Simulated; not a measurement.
# Band structures of CuCl and CuI

CuCl and CuI in one structure type (F4̄3m), both from an r²SCAN calculation with spin–orbit coupling by the program. They differ in one element alone, Cl and I, which stand in one column of the periodic table. Each panel has its zero at its own valence-band top.

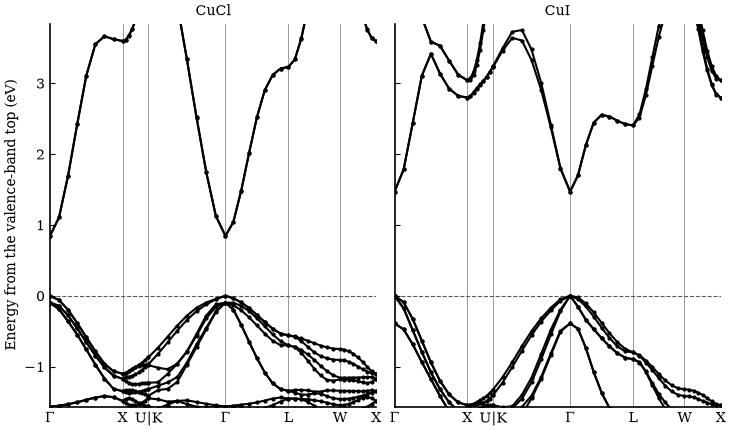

| compound | a (Å) | gap on the path (eV) | kind | valence top | conduction bottom |
| --- | --- | --- | --- | --- | --- |
| CuCl | 5.41 | 0.84 | direct | Γ | Γ |
| CuI | 6.06 | 1.47 | direct | Γ | Γ |

From CuCl to CuI the gap rises, from 0.84 to 1.47 eV. Both gaps are direct on this path. Spin–orbit coupling is included.

Measured cost of the runs behind these results (r2SCAN, spin-orbit, 2 atoms, cutoff 500 eV), all on 4 threads of Arm Neoverse V2, shared host:

| run | formula | k-mesh | dense mesh | wall time |
| --- | --- | --- | --- | --- |
| SCF | CuCl | 12×12×12 | – | 16 s |
| SCF, dense-mesh levels and bands, from a saved state | CuCl | 12×12×12 | 16×16×16 | 33 s |
| SCF | CuI | 8×8×8 | – | 11 s |
| SCF, dense-mesh levels and bands, from a saved state | CuI | 8×8×8 | 14×14×14 | 38 s |
